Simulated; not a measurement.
# The vacancy V_Cs in CsHgF3 (Pm-3m) at charge 0, part 3 of 4

Aim: the structure, spin and electronic states of V_Cs in CsHgF3 (Pm-3m) with charge 0. The model is a cell of 40 host atoms with 1 Cs taken out.

Plane-wave PAW DFT, PBEsol and LDA; relaxation and single points of a defect supercell.

So far. Step 2 (Geometry, PBEsol): After 60 cycles the residual stands at 0.39, against 0.30 at cycle 31 and a least value of 0.21. The cap of 60 cycles in the input ended the loop.

## (4) Levels and charges at this geometry

Level of this step: plane-wave PAW DFT, PBEsol; single point of a neutral defect supercell on the structure relaxed with PBEsol.

The relaxed structure is kept and the sampling changed to a 2×2×2 shifted mesh. This run also reports how far each state near the gap is spread, and the spin density at the nuclei.

The sampling is now a 2×2×2 shifted mesh.

File q0_M1.point/input.yaml:

```yaml
crystal:
  checkpoint: "../q0_M1.relax_smeared.run"
  host: checkpoint
basis:
  ecutwfc: 420
  xc_grid: 2
hamiltonian:
  xc: pbesol
kpoints:
  mp_grid: { grid: [2, 2, 2], shift: [0.5, 0.5, 0.5] }
magnetization:
  spin_polarized: true
  initial_magnetization: 1
  spin_locking: { lock_magnetization: hard }
scf:
  occupations: { method: fermi_dirac, width: 0.01 }
  max_iter: 60
output:
  forces: true
  eigenvalues: true
  charged_corrections:
    epsilon: 3.33
    static_epsilon: 15.26
    defect_position: [0.5, 0.5, 0.5]
  eigenstates: { localisation: true }
  populations: true
  efg: {}
checkpoint:
  read: "../q0_M1.relax_smeared.run"
  write: "../q0_M1.point.run"
  compress: false
  write_wavefunctions: false
  write_every: 100000
```

Launch:

```bash
dft run input.yaml --threads 4 --pin off --max-ram 6594MiB --backend cpu --events-out ev --progress --plain --runs-dir out
```

Numbers of over 12 decimals in the logs are rounded to 6 here.

What it wrote:

```text
[...]
crystal.checkpoint: the structure is that of <dir>, a `relax` run, at its step 12: its result, under pbesol at a charge of 0 e; 39 atoms read, 0 with a starting moment; crystal.structure_sha256 for this input is
Cs, Hg: output.efg is read without spin–orbit coupling, which moves field gradients at and beside such atoms by some per cent and up to a factor of two; PAW files take it under magnetization.noncollinear and magnetization.spin_orbit
[...]
Crystal: 39 atoms, lattice volume = 764.283 Å³
Basis set: ecut = 420 eV, 14939 PW (Γ), exchange–correlation on 128×128×128 points (8 copies of the dense FFT grid, shifted against one another)
Bands: 236, of which v1, the nominal top of the filled ones, is band 196 counted from 1 (195 counted from 0)
Symmetry: 1 space group operations
[...]
k-points: 4 of 8 (time reversal used)
[...]
Stability of the state it starts from, as read at its close in the collinear treatment: not read negative (Ritz values of 1 − χ₀K, real part plus size of imaginary part, from 0.96 to 1.1, by its mixing steps under no symmetry); [...]
Starting moments: Σ|m| = 1 μB on 39 of 39 sites; this step starts from the density that it was given
[...]
iter 1 solved again at ethr=2.08e-5 eV; its pass at ethr=3.10e-3 eV (dr2=8.12e-2 eV) is discarded
SCF iter   1: F=—  HF=-167662.723870 eV  |F-HF|=—  |Δ(HF+E_count)|=         —  Δρ=2.57e-3 (↑1.85e-3 ↓2.57e-3)  dr2=7.52e-2  dr2_m=7.45e-3  M=1.000 μB ∫|m|=1.118 μB  β_m=0.30  ethr=2.08e-5  ⟨swp⟩=5.0  Hψ=12447  notcnv=0
[...]
spin=Collinear: Kerker preconditioning applied to the charge; magnetization (m = ρ↑ − ρ↓) channel mixes plain (no charge-response kernel on spin).
SCF iter   2: F=—  HF=-167662.711096 eV  |F-HF|=—  |Δ(HF+E_count)|=   1.28e-2  Δρ=1.40e-3 (↑1.18e-3 ↓1.40e-3)  dr2=2.80e-2  dr2_m=2.71e-3  M=1.000 μB ∫|m|=1.114 μB  β_m=0.46  ethr=1.92e-5  ⟨swp⟩=4.0  Hψ=2224  notcnv=0
[...]
SCF iter  26: F=-167662.705964 eV  HF=-167662.705964 eV  |F-HF|=2.47e-9  |Δ(HF+E_count)|=  5.24e-10  Δρ=4.07e-7 (↑1.10e-7 ↓4.07e-7)  dr2=3.35e-9  dr2_m=2.26e-10  M=1.000 μB ∫|m|=1.104 μB  ethr=1.92e-12  ⟨swp⟩=2.0  Hψ=3414  notcnv=0
SCF 1 converged in 26 iterations: F = -167662.705964 eV  dr2 = 3.35e-9
[...]
SCF converged after 26 iterations
[...]
Magnetization: 1.0000 μB (196.0000 up, 195.0000 down)
Absolute magnetization: 1.1035 μB (∫|ρ↑−ρ↓|, with the PAW one-centre terms)
[...]
Per-site moments (μB) at R_I (Å): [(-0.000331622, 1.308491), (0.031722, 0.854189), (0.012659, 0.858601), [... 36 left out ...]
Free energy (F): -167662.705964 eV
[...]
Internal energy: -167662.690129 eV  (E = F + TS)
E sigma→0 (E₀):  -167662.698047 eV
Entropy (-TS):   -0.015835 eV (-0.406 meV/atom)
Fermi energy:    4.607901 (↑ 5.573585, ↓ 4.607899) eV
[...]
--- Forces (eV/Å), atoms counted from 1 ---
  atom   1  Cs    -0.00055188    -0.00056971     0.01339643
  atom   2  Hg     0.05042861     0.05208094     0.04024335
  [... 12 atoms left out ...]
  atom  15  F     -0.04142906     0.09081303    -0.03509623
  [... 4 atoms left out ...]
  atom  20  F     -0.04050645     0.00192385     0.03353358
  [... 2 atoms left out ...]
  atom  23  F     -0.09138651    -0.04079935    -0.03398069
  [... 4 atoms left out ...]
  atom  28  F     -0.00204798    -0.04063098     0.03426596
  atom  29  F      0.02341739    -0.02530215     0.04805087
  [... 3 atoms left out ...]
  atom  33  F      0.09987950     0.04185268    -0.03584091
  [... 1 atom left out ...]
  atom  35  F      0.04109050    -0.09616291    -0.03425167
  [... 1 atom left out ...]
  atom  37  F      0.00008813     0.04079611     0.03394567
  atom  38  F      0.02500741     0.02273840     0.05142225
  atom  39  F      0.04066994    -0.00060996     0.03446711
  max |Σ_I F_I| component: 2.26e-5 eV/Å
--- PAW observables at the nuclei: V_zz in 10²¹ V/m², potentials from the cell's mean, atoms counted from 1 ---
  [... 28 lines on atoms farther from the defect left out ...]
  atom  15  F  V_zz =   +16.833296   η = 0.0483   by run symmetry: allowed
            electrostatic potential = -738.234776 V   contact ρ = 3110.986664 e/Å³   contact ρ_s (e/Å³): all electrons +0.012808, valence +0.036984
  [... 8 lines on atoms farther from the defect left out ...]
  atom  20  F  V_zz =   +14.429858   η = 0.0600   by run symmetry: allowed
[...]
atom  23  F  V_zz =   +16.838462   η = 0.0482   by run symmetry: allowed
[...]
atom  28  F  V_zz =   +14.436284   η = 0.0600   by run symmetry: allowed
[...]
atom  29  F  V_zz =   +15.104321   η = 0.0554   by run symmetry: allowed
[...]
atom  33  F  V_zz =   +16.875844   η = 0.0483   by run symmetry: allowed
[...]
atom  35  F  V_zz =   +16.831005   η = 0.0482   by run symmetry: allowed
[...]
atom  37  F  V_zz =   +14.447138   η = 0.0601   by run symmetry: allowed
[...]
atom  38  F  V_zz =   +15.107589   η = 0.0551   by run symmetry: allowed
[...]
atom  39  F  V_zz =   +14.434115   η = 0.0601   by run symmetry: allowed
[...]
--- Band table (eV; the first three rows and the last of 8) ---
[...]
[... further k-points left out ...]
--- Löwdin populations: 39 sites ---
  site symbol       q [e]    m [muB]
     0     Cs      8.1825    -0.0007
     1     Hg     18.5431     0.0292
  [... 12 atoms left out ...]
    14      F      7.6387     0.0132
  [... 4 atoms left out ...]
    19      F      7.6660     0.0278
  [... 2 atoms left out ...]
    22      F      7.6386     0.0134
  [... 4 atoms left out ...]
    27      F      7.6659     0.0280
    28      F      7.6575     0.0437
  [... 3 atoms left out ...]
    32      F      7.6382     0.0126
  [... 1 atom left out ...]
    34      F      7.6387     0.0128
  [... 1 atom left out ...]
    36      F      7.6658     0.0282
    37      F      7.6574     0.0439
    38      F      7.6659     0.0279
  spilling = 0.004502 (of n_electrons = 391.000000)
```

It took 2.7 min on 4 threads of Arm Neoverse V2, shared host; peak memory 3.7 GiB; 11 min of CPU time.

Under PBEsol at a 2×2×2 shifted mesh the largest force component on this structure is 0.11 eV/Å, so it isn't at rest in these settings.

From eigenstates.tsv, first k-point; energies on the run's zero. The participation number counts the atoms that a state is spread over, of 39; bands count from 0.

| spin | band | energy (eV) | occupation | participation | largest share on | share |
| --- | --- | --- | --- | --- | --- | --- |
| down | 190 | 3.441 | 1.00 | 24.4 | Hg17 | 0.07 |
| down | 191 | 4.366 | 1.00 | 18.5 | Hg32 | 0.10 |
| down | 192 | 4.567 | 0.98 | 12.1 | Hg7 | 0.12 |
| down | 193 | 4.576 | 0.96 | 21.3 | Hg27 | 0.08 |
| down | 194 | 4.603 | 0.63 | 17.7 | Hg17 | 0.11 |
| down | 195 | 4.611 | 0.42 | 18.3 | Hg7 | 0.09 |
| down | 196 | 6.655 | 0.00 | 25.4 | Hg2 | 0.07 |
| down | 197 | 7.974 | 0.00 | 19.9 | Hg32 | 0.11 |
| down | 198 | 7.993 | 0.00 | 17.2 | Hg12 | 0.13 |
| down | 199 | 8.034 | 0.00 | 15.9 | Hg2 | 0.16 |
| down | 200 | 8.828 | 0.00 | 20.0 | Hg36 | 0.11 |
| up | 190 | 3.379 | 1.00 | 24.6 | Hg17 | 0.07 |
| up | 191 | 4.308 | 1.00 | 17.9 | Hg32 | 0.10 |
| up | 192 | 4.466 | 1.00 | 21.8 | Hg27 | 0.08 |
| up | 193 | 4.485 | 1.00 | 12.1 | Hg7 | 0.13 |
| up | 194 | 4.502 | 1.00 | 17.0 | Hg17 | 0.10 |
| up | 195 | 4.511 | 1.00 | 18.4 | Hg7 | 0.09 |
| up | 196 | 6.633 | 0.00 | 25.4 | Hg2 | 0.07 |
| up | 197 | 7.927 | 0.00 | 21.7 | Hg7 | 0.10 |
| up | 198 | 7.964 | 0.00 | 17.0 | Hg12 | 0.12 |
| up | 199 | 8.001 | 0.00 | 16.1 | Hg2 | 0.15 |
| up | 200 | 8.780 | 0.00 | 20.5 | Hg36 | 0.11 |

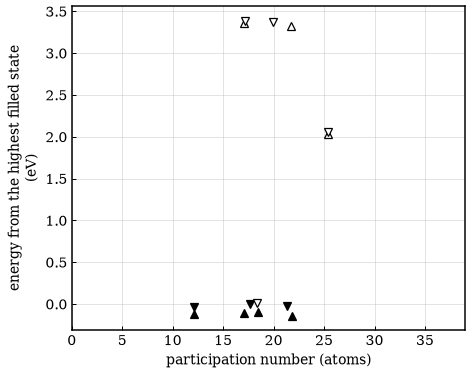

States next to the filling edge at the first k-point: energy against spread. Filled marks are occupied, open marks empty; triangles up and down are the spins.

Valence electrons by atom (Löwdin), nearest atoms first, with the excess over far atoms of the same element, which can also hold differences between inequivalent host sites (the log counts sites from 0):

| atom | distance from the centre (Å) | electrons | excess |
| --- | --- | --- | --- |
| F33 | 3.35 | 7.638 | -0.018 |
| F35 | 3.36 | 7.639 | -0.017 |
| F39 | 3.36 | 7.666 | 0.010 |
| F37 | 3.36 | 7.666 | 0.010 |
| F23 | 3.37 | 7.639 | -0.017 |
| F15 | 3.37 | 7.639 | -0.017 |
| F28 | 3.37 | 7.666 | 0.010 |
| F20 | 3.37 | 7.666 | 0.010 |

The largest moments in the atoms' spheres: Hg17 0.06, Hg36 0.06, Hg27 0.06, Hg7 0.06, F14 0.04, F34 0.04 μB.

Isotropic hyperfine couplings from the contact spin densities (Fermi contact term with core polarisation, no dipolar part), the largest:

```csv
atom,isotope,distance from the centre (Å),contact spin density (e/Å³),A (MHz)
Hg17,199Hg,3.93,-2.91,-349.7
Hg36,199Hg,3.92,-2.89,-346.3
Hg27,199Hg,3.93,-2.88,-345.4
Hg7,199Hg,3.94,-2.88,-345.4
Hg22,199Hg,3.93,-1.52,-182.9
Hg2,199Hg,3.94,-1.51,-181.1
Hg32,199Hg,3.92,-1.48,-177.5
Hg12,199Hg,3.93,-1.46,-175.6
F19,19F,3.39,0.0397,24.7
F14,19F,5.55,0.0389,24.3
```

## (5) Single point, LDA

LDA on the same structure is run to see how far the result rests on the functional, though not on the errors that semilocal functionals share; the sampling changes too, to the zone centre alone, so differences hold both changes. This run also reports how far each state near the gap is spread, and the spin density at the nuclei.

The sampling is now the zone centre alone.

q0_M1.lda/input.yaml, as its differences from q0_M1.point/input.yaml of step 4:

```diff
@@ -7,5 +7,5 @@
 hamiltonian:
-  xc: pbesol
+  xc: lda
 kpoints:
-  mp_grid: { grid: [2, 2, 2], shift: [0.5, 0.5, 0.5] }
+  mp_grid: { grid: [1, 1, 1] }
 magnetization:
@@ -27,5 +27,8 @@
   efg: {}
+  band_densities: [{ bands: [v1, v1] }, { bands: [c1, c1] }]
+  write_density: true
+  write_potential: true
+  volumetric_format: npy
 checkpoint:
-  read: "../q0_M1.relax_smeared.run"
-  write: "../q0_M1.point.run"
+  write: "../q0_M1.lda.run"
   compress: false
```

What it wrote:

```text
[...]
Crystal: 39 atoms, lattice volume = 764.283 Å³
Basis set: ecut = 420 eV, 14939 PW (Γ), exchange–correlation on 128×128×128 points (8 copies of the dense FFT grid, shifted against one another)
Bands: 236, of which v1, the nominal top of the filled ones, is band 196 counted from 1 (195 counted from 0)
Symmetry: 1 space group operations
[...]
k-points: 1
[...]
Starting moments: Σ|m| = 1 μB on 39 of 39 sites
[...]
SCF iter   1: F=—  HF=-165839.301312 eV  |F-HF|=—  |Δ(HF+E_count)|=         —  Δρ=1.00e-1 (↑9.77e-2 ↓1.00e-1)  dr2=2.58e2  dr2_m=5.52e-2  M=1.000 μB ∫|m|=1.070 μB  β_m=0.30  ethr=3.10e-3  ⟨swp⟩=5.0  Hψ=1620  notcnv=0  defer=52
[...]
--- Band table (eV) ---
[...]
--- Löwdin populations: 39 sites ---
  site symbol       q [e]    m [muB]
     0     Cs      8.1870    -0.0008
     1     Hg     18.5726     0.0206
  [... 12 atoms left out ...]
    14      F      7.6221     0.0088
  [... 4 atoms left out ...]
    19      F      7.6502     0.0438
  [... 2 atoms left out ...]
    22      F      7.6221     0.0089
  [... 4 atoms left out ...]
    27      F      7.6501     0.0440
    28      F      7.6543     0.0316
  [... 3 atoms left out ...]
    32      F      7.6213     0.0085
  [... 1 atom left out ...]
    34      F      7.6219     0.0086
  [... 1 atom left out ...]
    36      F      7.6501     0.0441
    37      F      7.6544     0.0315
    38      F      7.6501     0.0441
  spilling = 0.004482 (of n_electrons = 391.000000)
--- Band densities, each state counted as filled ---
  window                                       electrons  max residual (eV)  cut levels
  bands: [v1, v1]                    1.000000 + 1.000000             6.0e-9           1
  bands: [c1, c1]                    1.000000 + 1.000000             4.1e-5           0
[key lines of the parts left out:]
SCF converged after 39 iterations
Magnetization: 1.0000 μB (196.0000 up, 195.0000 down)
Free energy (F): -165772.080391 eV
Fermi energy:    4.620883 (↑ 5.078010, ↓ 4.620883) eV
```

Elapsed: 36 s, on 4 threads; peak memory 1.2 GiB; 2.2 min of CPU time.

Under LDA at the zone centre alone the largest force component on this structure is 0.15 eV/Å, so it isn't at rest in these settings.

The largest moments in the atoms' spheres: Hg27 0.07, Hg36 0.07, Hg7 0.07, Hg17 0.07, F30 0.04, F18 0.04 μB.

Contact couplings A = (2/3) μ0 ge μB gN μN ρs / (2S h), for each element's most abundant magnetic isotope:

```csv
atom,isotope,distance from the centre (Å),contact spin density (e/Å³),A (MHz)
Hg27,199Hg,3.93,-3.09,-370.4
Hg36,199Hg,3.92,-3.08,-369.7
Hg7,199Hg,3.94,-3.08,-369.4
Hg17,199Hg,3.93,-3.07,-368.7
Hg22,199Hg,3.93,-1.27,-152.4
```

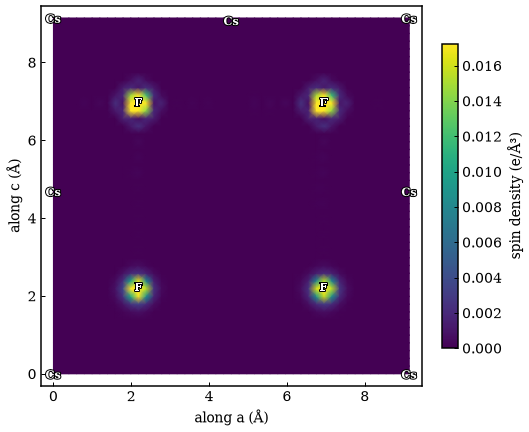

Spin density in the ac plane at fractional y = 0.500, through the centre, with atoms of Cs and F within 0.45 Å of it.

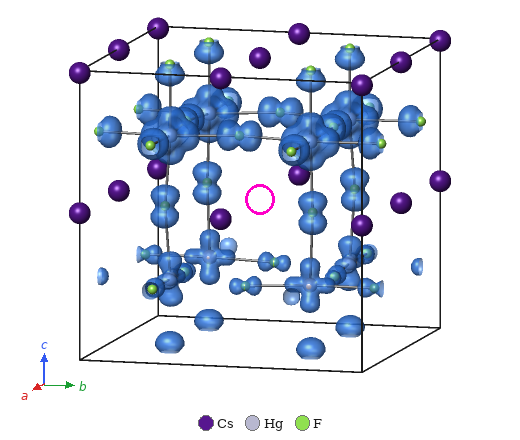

Surface of spin density = 0.012 e/Å³, which holds about 70 % of the integral of its size. A ring marks the centre wherever it is empty.

(Continued in part 4 of 4.)

[Logs are printed without paths, hosts, clocks, repeated set-up lines and the standing remarks that a program may print on its own settings, such as how far it seeks lower states.]

[Hosts, paths, dates, database ids (printed as entryN), source tags and the programs' standing remarks are cut or masked in the printed files.]

[A defect's name tells the site on which it was built; relaxed atoms can leave that site.]

[For some hosts the program warned that the k-mesh of the response run may be too coarse for force constants and the static dielectric constant; such warnings are not shown here.]
